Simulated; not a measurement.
# Optical spectrum of CsPbBr3, level by level

How far do the settings move the optical read-outs of CsPbBr3?

Program: an electronic-structure code. Level of theory: DFT, PBE, plane-wave PAW, default files, scalar-relativistic, independent-particle optical response without local fields. Results are calculated unless marked as measured.

In doubt: masses and optical values from hybrid runs of this build are listed as unsure, which bears on optical spectra.

## Step 1: The structure

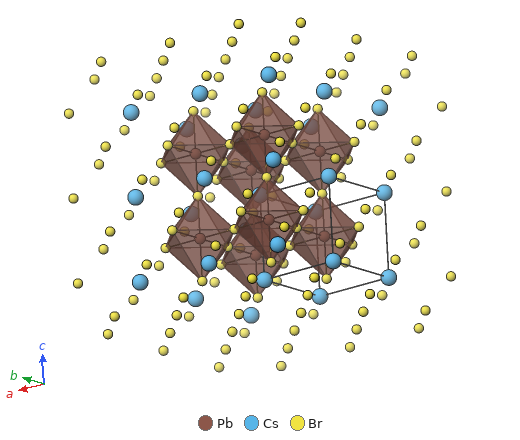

The starting structure, seen from a free direction (lead brown, caesium blue, bromine yellow). 2×2×2 cells are drawn. Some periodic images of atoms are drawn too.

## Step 2: Spectrum

With the density converged, the vertical transitions are summed over the zone.

input.yaml

```yaml
crystal:
  lattice:
    - [5.87, 0.0, 0.0]
    - [0.0, 5.87, 0.0]
    - [0.0, 0.0, 5.87]
  atoms:
    - { symbol: Pb, position: [0.5, 0.5, 0.5] }
    - { symbol: Cs, position: [0.0, 0.0, 0.0] }
    - { symbol: Br, position: [0.5, 0.5, 0.0] }
    - { symbol: Br, position: [0.5, 0.0, 0.5] }
    - { symbol: Br, position: [0.0, 0.5, 0.5] }
kpoints:
  mp_grid: { grid: [4, 4, 4] }
scf:
  occupations: { method: fixed }
hamiltonian:
  xc: pbe
  pseudopotentials: { kind: paw }
output:
  optics:
    e_range: [0, 20]
    de: 0.05
    sigma: 0.1
    nscf_kmesh: { grid: [4, 4, 4] }
    bands: { spectra_wanted_up_to: 20 }
```

On the command line:

```sh
> dft run input.yaml --threads 4 --pin off --max-ram 8192MiB --backend cpu --events-out ev --progress --plain --runs-dir out
```

Numbers of over 12 decimals in the logs are rounded to 6 here.

Log:

```text
[...]
Crystal: 5 atoms, lattice volume = 202.262 Å³
Basis set: ecut = 420 eV, 3911 PW (Γ)
Bands: 27, of which v1, the nominal top of the filled ones, is band 22 counted from 1 (21 counted from 0)
[...]
Space group: Pm-3m (ITA 221), of the structure as read, at distance tolerance 5.9e-5 Å
k-points: 10 of 64
[...]
preconditioner: auto → Resta (q_TF=auto, 2.116 Å⁻¹)  ε∞=2.7  [insulator: Δε(μ)=1.535 eV  Ē_g=12.815 eV  n_scr=26 (ndim 8)  ℏωp=16.9 eV  f_vac=0.046  ε∞_Penn≈2.7]
[...]
SCF 1 converged in 8 iterations: F = -25933.184785 eV  dr2 = 4.01e-12
[...]
SCF converged after 8 iterations
Free energy (F): -25933.184785 eV
[...]
Fermi energy:    3.847043 eV
[...]
(head of the table of spectra)
# eps_inf(xx yy zz) = 5.130568 5.130568 5.130568
# eps_inf_bands = all
# eps_inf_summed_bands(xx yy zz) = 5.103994 5.103994 5.103994
# eps_inf_completed(xx yy zz) = 5.130568 5.130568 5.130568
# k_sum = mesh_cells
# eps2_relative_error = 0.0020
# eps_inf_relative_error = 0.0038
# f_sum_n_eff(xx yy zz) = 40.133306 40.133306 40.133306 of n_electrons = 44.000000
# f_sum_n_eff_momentum_only(xx yy zz) = 34.837411 34.837411 34.837411
# n_bands = 101
# n_bands_set_by = photon_energy
# valid_up_to_ev = 26.540792
# evaluated_top_ev = 49.400000
# all_electron_strengths = true
# band_completion = completed
# lanczos_steps = 7
# wanted_up_to_ev = 20.000000
# change_inside_cells = 0.0007 (estimated)
```

Wall time 24 s (4 threads of Arm Neoverse V1, shared host); peak memory 1.2 GiB.

Read-outs, printed or worked out from the files:

```
electronic dielectric constant ε∞, mean over x, y and z (by symmetry where fewer were run)                                                          : 5.131
absorption onset, first axis (α over 10⁴ cm⁻¹, or the direct gap if that lies higher)                                                               : 1.568 eV
main peak of Im epsilon, first axis                                                                                                                 : 3.945 eV
photocurrent from vertical transitions in a film 500 nm thick on a perfect mirror (two passes), AM1.5G, no front reflection, all carriers collected : 26.24 mA/cm²
least direct gap on the mesh                                                                                                                        : 1.522 eV
bands summed                                                                                                                                        : 101
spectra valid up to                                                                                                                                 : 26.54 eV
program's estimate of the k-sum error in Im epsilon                                                                                                 : 0.2 %
electrons in the f-sum                                                                                                                              : 40.13
```

The Im ε, any direction has structure finer than the step of the table below, so its rows give means over 1 eV, whole bins alone (the curve runs from 0 to 20 eV). Peaks (eV: height): 4.0: 5.71, 7.2: 4.45, 9.9: 3.61, 13.7: 3.13, 14.2: 3.42.

Im ε, any direction against photon energy; means over each step:

```tsv
photon energy (eV)	Im ε, any direction
1	0.00590
2	1.19
3	3.94
4	4.98
5	2.91
6	2.23
7	3.45
8	2.49
9	1.87
10	2.86
11	2.09
12	1.50
13	2.22
14	2.76
15	1.15
16	0.919
17	0.684
18	0.483
19	0.568
```

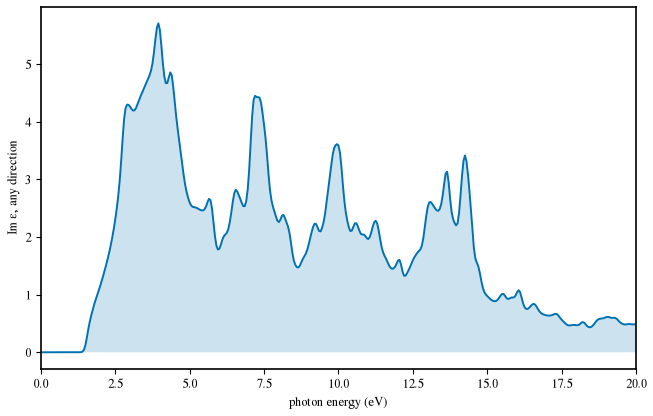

Im ε, any direction, plotted against photon energy.

## Step 3: Base functional on a coarse mesh, 3×3×3

A hybrid is affordable only on a coarse mesh and without interpolation, so the base functional is run as a yardstick in that way too.

input.yaml, the sections that differ from step 2:

```yaml
kpoints:
  mp_grid: { grid: [3, 3, 3] }
scf:
  occupations: { method: fixed }
  n_extra_bands: 18
output:
  optics:
    e_range: [0, 12]
    de: 0.05
    sigma: 0.2
    nscf_kmesh: { grid: [3, 3, 3] }
    kdotp_interpolation: "off"
    bands: scf
# crystal, hamiltonian: as in step 2
```

Log:

```text
[...]
Crystal: 5 atoms, lattice volume = 202.262 Å³
Basis set: ecut = 420 eV, 3911 PW (Γ)
Bands: 40, of which v1, the nominal top of the filled ones, is band 22 counted from 1 (21 counted from 0)
[...]
k-points: 4 of 27
[...]
SCF 1 converged in 9 iterations: F = -25933.342042 eV  dr2 = 8.17e-13
[...]
SCF converged after 9 iterations
Free energy (F): -25933.342042 eV
[...]
Fermi energy:    2.550848 eV
[...]
(head of the table of spectra)
# eps_inf(xx yy zz) = 3.411449 3.411449 3.411449
# eps_inf_bands = summed_by_request
# eps_inf_summed_bands(xx yy zz) = 3.411449 3.411449 3.411449
# k_sum = mesh_points (output.optics.kdotp_interpolation: off)
# eps_inf_relative_error = 0.5741
# f_sum_n_eff(xx yy zz) = 24.421095 24.421095 24.421095 of n_electrons = 44.000000
# f_sum_n_eff_momentum_only(xx yy zz) = 21.898608 21.898608 21.898608
# n_bands = 40
# valid_up_to_ev = 10.789303
# loss_band_truncation_warned_of = loss_summed_bands_xx loss_summed_bands_yy loss_summed_bands_zz
# evaluated_top_ev = 33.050000
# all_electron_strengths = true
```

Elapsed: 2.5 s, on 4 threads; peak memory 0.43 GiB.

Numbers from this step:

* electronic dielectric constant ε∞, mean over x, y and z (by symmetry where fewer were run): 3.411
* least direct gap on the mesh: 3.984 eV
* bands summed: 40
* spectra valid up to: 10.79 eV
* electrons in the f-sum: 24.42

The sum runs over mesh points 0.36 Å⁻¹ apart with no interpolation, so peaks are partly noise of the mesh and static values carry its error.

The runs together. The Im ε by photon energy; read off at these points:

```tsv
photon energy (eV)	base run	base functional on a coarse mesh, 3×3×3
1.0	0	0
2.0	1.16	0
3.0	4.26	0
4.0	5.60	2.55
4.6	3.87	6.71
5.0	2.60	3.26
5.4	2.46	5.36
6.0	1.80	1.87
7.0	3.17	4.44
7.2	4.45	4.08
8.0	2.26	2.04
9.0	1.87	1.56
10.0	3.59	4.89
11.0	1.97	-
12.0	1.59	-
13.0	2.53	-
13.6	3.10	-
14.0	2.24	-
14.2	3.33	-
15.0	0.975	-
16.0	1.04	-
17.0	0.640	-
18.0	0.470	-
19.0	0.611	-
20.0	0.488	-
```

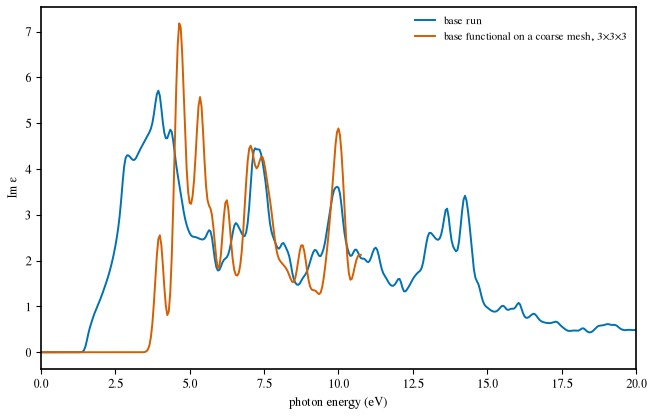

Im ε, plotted against photon energy.

ε∞ goes from 5.13 to 3.41 and the least direct gap goes from 1.52 to 3.98 eV, in 10 % of the base run's time. The lines are 0.2 eV wide here and 0.1 eV there, which moves peaks by itself. This run lacks the estimate for the higher bands; the summed bands alone gave 5.10 in the other.

## Step 4: Hybrid HSE06

With a share of exact exchange the empty bands move up; the electron-hole attraction is still left out at this level.

This step: DFT, HSE06, plane-wave PAW, default files, scalar-relativistic, independent-particle optical response without local fields.

Changes to input.yaml since step 3:

```diff
@@ -17,3 +17,3 @@
 hamiltonian:
-  xc: pbe
+  xc: hse06
   pseudopotentials: { kind: paw }
@@ -25,3 +25,2 @@
     nscf_kmesh: { grid: [3, 3, 3] }
-    kdotp_interpolation: "off"
     bands: scf
```

Log:

```text
[...]
Crystal: 5 atoms, lattice volume = 202.262 Å³
Basis set: ecut = 420 eV, 3911 PW (Γ)
Bands: 40, of which v1, the nominal top of the filled ones, is band 22 counted from 1 (21 counted from 0)
[...]
k-points: 4 of 27
[...]
SCF 3 converged in 9 iterations: F = -25947.741326 eV  dr2 = 3.60e-13
[...]
SCF 4 converged in 4 iterations: F = -25947.741326 eV  dr2 = 7.82e-13
[...]
Free energy (F): -25947.741326 eV
[...]
Fermi energy:    2.103839 eV
[...]
(head of the table of spectra)
# eps_inf(xx yy zz) = 3.002862 3.002862 3.002862
# eps_inf_bands = summed_by_request
# eps_inf_summed_bands(xx yy zz) = 3.002862 3.002862 3.002862
# k_sum = mesh_points (a hybrid's exchange is known at the k-points alone)
# f_sum_n_eff(xx yy zz) = 26.946621 26.946621 26.946621 of n_electrons = 44.000000
# f_sum_n_eff_momentum_only(xx yy zz) = 19.423417 19.423417 19.423417
# n_bands = 40
# valid_up_to_ev = 8.392300
[...]
# evaluated_top_ev = 35.800000
# all_electron_strengths = true
```

Wall time 4 min (4 threads); peak memory 2.1 GiB; 15 min of CPU time.

This step gave:

| Item | Value |
| --- | --- |
| electronic dielectric constant ε∞, mean over x, y and z (by symmetry where fewer were run) | 3.003 |
| least direct gap on the mesh | 4.679 eV |
| spectra valid up to | 8.392 eV |
| electrons in the f-sum | 26.95 |

The sum runs over mesh points 0.36 Å⁻¹ apart with no interpolation, so peaks are partly noise of the mesh and static values carry its error.

The runs together. The Im ε by photon energy; read off at these points:

```tsv
photon energy (eV)	yardstick	hybrid HSE06
3.00	0	0
3.50	0.00712	0
4.00	2.55	2.6e-5
4.50	4.50	1.18
4.65	7.18	2.62
5.00	3.26	0.367
5.35	5.57	3.05
5.50	4.18	5.22
6.00	1.87	2.58
6.25	3.32	4.54
6.40	2.35	5.26
6.50	1.79	4.81
7.00	4.44	1.49
7.50	4.15	3.09
8.00	2.04	2.05
8.50	1.54	-
9.00	1.56	-
9.50	1.60	-
10.00	4.89	-
10.50	1.72	-
```

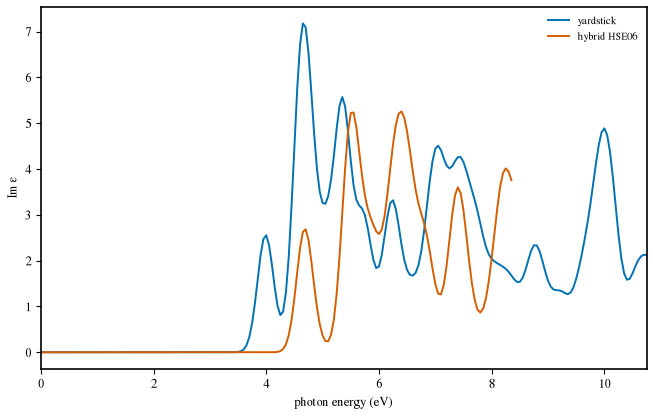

Im ε against photon energy.

Against “base functional on a coarse mesh, 3×3×3”: ε∞ goes from 3.41 to 3.00 and the least direct gap goes from 3.98 to 4.68 eV, at 97 times that run's time.

## Step 5: Functional LDA

Another local or semilocal functional on the same cell shows how much of the result is the choice of functional.

This step: DFT, LDA, plane-wave PAW, default files, scalar-relativistic, independent-particle optical response without local fields.

Changes to input.yaml since step 4:

```diff
@@ -12,8 +12,7 @@
 kpoints:
-  mp_grid: { grid: [3, 3, 3] }
+  mp_grid: { grid: [4, 4, 4] }
 scf:
   occupations: { method: fixed }
-  n_extra_bands: 18
 hamiltonian:
-  xc: hse06
+  xc: lda
   pseudopotentials: { kind: paw }
@@ -21,6 +20,6 @@
   optics:
-    e_range: [0, 12]
+    e_range: [0, 20]
     de: 0.05
-    sigma: 0.2
-    nscf_kmesh: { grid: [3, 3, 3] }
-    bands: scf
+    sigma: 0.1
+    nscf_kmesh: { grid: [4, 4, 4] }
+    bands: { spectra_wanted_up_to: 20 }
```

Log:

```text
[...]
Crystal: 5 atoms, lattice volume = 202.262 Å³
Basis set: ecut = 420 eV, 3911 PW (Γ)
Bands: 27, of which v1, the nominal top of the filled ones, is band 22 counted from 1 (21 counted from 0)
[...]
k-points: 10 of 64
[...]
SCF 1 converged in 9 iterations: F = -25194.880464 eV  dr2 = 7.28e-12
[...]
SCF converged after 9 iterations
Free energy (F): -25194.880464 eV
[...]
Fermi energy:    3.472741 eV
[...]
(head of the table of spectra)
# eps_inf(xx yy zz) = 5.483633 5.483633 5.483633
# eps_inf_bands = all
# eps_inf_summed_bands(xx yy zz) = 5.456520 5.456520 5.456520
# eps_inf_completed(xx yy zz) = 5.483633 5.483633 5.483633
# k_sum = mesh_cells
# eps2_relative_error = 0.0021
# eps_inf_relative_error = 0.0038
# f_sum_n_eff(xx yy zz) = 40.021783 40.021783 40.021783 of n_electrons = 44.000000
# f_sum_n_eff_momentum_only(xx yy zz) = 34.752513 34.752513 34.752513
# n_bands = 101
# n_bands_set_by = photon_energy
# valid_up_to_ev = 26.349321
# evaluated_top_ev = 49.200000
# all_electron_strengths = true
# band_completion = completed
# lanczos_steps = 7
# wanted_up_to_ev = 20.000000
# change_inside_cells = 0.0007 (estimated)
```

Elapsed: 24 s, on 4 threads; peak memory 1.2 GiB; 93 s of CPU time.

Numbers from this step:

- electronic dielectric constant ε∞, mean over x, y and z (by symmetry where fewer were run): 5.484
- absorption onset, first axis (α over 10⁴ cm⁻¹, or the direct gap if that lies higher): 1.430 eV
- main peak of Im epsilon, first axis: 3.785 eV
- photocurrent from vertical transitions in a film 500 nm thick on a perfect mirror (two passes), AM1.5G, no front reflection, all carriers collected: 31.23 mA/cm²
- least direct gap on the mesh: 1.378 eV
- bands summed: 101
- spectra valid up to: 26.35 eV
- program's estimate of the k-sum error in Im epsilon: 0.21 %
- electrons in the f-sum: 40.02

The Im ε has structure finer than the step of the table below, so its rows give means over 1 eV, whole bins alone (the curve runs from 0 to 20 eV). Peaks (eV: height): base run 4.0: 5.71, 7.2: 4.45, 9.9: 3.61, 13.7: 3.13, 14.2: 3.42; functional LDA 3.8: 6.26, 7.2: 4.72, 9.8: 3.59, 13.3: 2.95, 14.0: 3.23.

The runs together. Table of Im ε by photon energy; means over each step:

```tsv
photon energy (eV)	base run	functional LDA
1	0.00590	0.0569
2	1.19	1.60
3	3.94	4.57
4	4.98	5.27
5	2.91	2.96
6	2.23	2.41
7	3.45	3.73
8	2.49	2.20
9	1.87	2.11
10	2.86	2.67
11	2.09	2.01
12	1.50	1.56
13	2.22	2.51
14	2.76	2.32
15	1.15	1.01
16	0.919	0.844
17	0.684	0.661
18	0.483	0.497
19	0.568	0.589
```

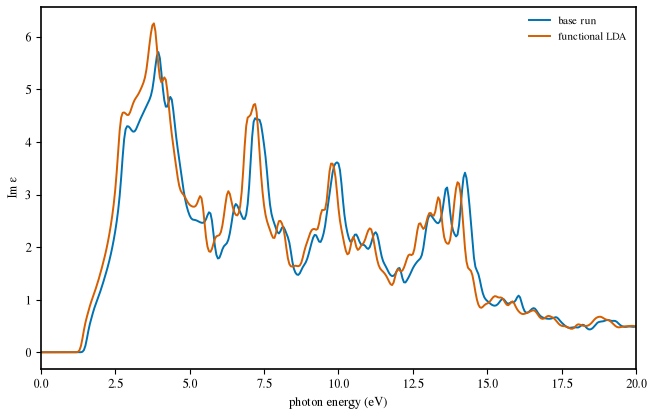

Im ε against photon energy.

ε∞ goes from 5.13 to 5.48, the least direct gap goes from 1.52 to 1.38 eV, the onset goes from 1.57 to 1.43 eV and the main peak goes from 3.94 to 3.78 eV, at about the same cost.

## Step 6: Functional r2SCAN

r2SCAN is a meta-GGA; through the kinetic-energy density it tends to open gaps somewhat over a GGA.

This step: DFT, r2SCAN, plane-wave PAW, default files, scalar-relativistic, independent-particle optical response without local fields.

Changes to input.yaml since step 5:

```diff
@@ -16,3 +16,3 @@
 hamiltonian:
-  xc: lda
+  xc: r2scan
   pseudopotentials: { kind: paw }
```

Log:

```text
[...]
Crystal: 5 atoms, lattice volume = 202.262 Å³
Basis set: ecut = 500 eV, 5137 PW (Γ), exchange–correlation on 180×180×180 points (64 copies of the dense FFT grid, shifted against one another)
Bands: 27, of which v1, the nominal top of the filled ones, is band 22 counted from 1 (21 counted from 0)
[...]
k-points: 10 of 64
[...]
SCF 1 converged in 10 iterations: F = -25992.714925 eV  dr2 = 2.13e-13
[...]
SCF converged after 10 iterations
Free energy (F): -25992.714925 eV
[...]
Fermi energy:    3.619109 eV
[...]
(head of the table of spectra)
# eps_inf(xx yy zz) = 4.485528 4.485528 4.485528
# eps_inf_bands = all
# eps_inf_summed_bands(xx yy zz) = 4.460552 4.460552 4.460552
# eps_inf_completed(xx yy zz) = 4.485528 4.485528 4.485528
# k_sum = mesh_cells
# eps2_relative_error = 0.0018
# eps_inf_relative_error = 0.0038
# f_sum_n_eff(xx yy zz) = 42.257304 42.257304 42.257304 of n_electrons = 44.000000
# f_sum_n_eff_momentum_only(xx yy zz) = 33.261329 33.261329 33.261329
# n_bands = 101
# n_bands_set_by = photon_energy
# valid_up_to_ev = 27.652086
# evaluated_top_ev = 51.400000
# all_electron_strengths = true
# band_completion = completed
# lanczos_steps = 7
# wanted_up_to_ev = 20.000000
# change_inside_cells = 0.0006 (estimated)
```

The job ended after 43 s (4 threads; peak memory 1.7 GiB).

Read-outs, printed or worked out from the files:

```
electronic dielectric constant ε∞, mean over x, y and z (by symmetry where fewer were run)                                                          : 4.486
absorption onset, first axis (α over 10⁴ cm⁻¹, or the direct gap if that lies higher)                                                               : 1.928 eV
main peak of Im epsilon, first axis                                                                                                                 : 4.426 eV
photocurrent from vertical transitions in a film 500 nm thick on a perfect mirror (two passes), AM1.5G, no front reflection, all carriers collected : 15.98 mA/cm²
least direct gap on the mesh                                                                                                                        : 1.889 eV
spectra valid up to                                                                                                                                 : 27.65 eV
program's estimate of the k-sum error in Im epsilon                                                                                                 : 0.18 %
electrons in the f-sum                                                                                                                              : 42.26
```

[end of part 1 of 2]

[Logs are printed without paths, hosts, clocks, repeated set-up lines and the standing remarks that a program may print on its own settings, such as how far it seeks lower states.]

[Hosts, paths, dates, database ids (printed as entryN), source tags and the programs' standing remarks are cut or masked in the printed files.]
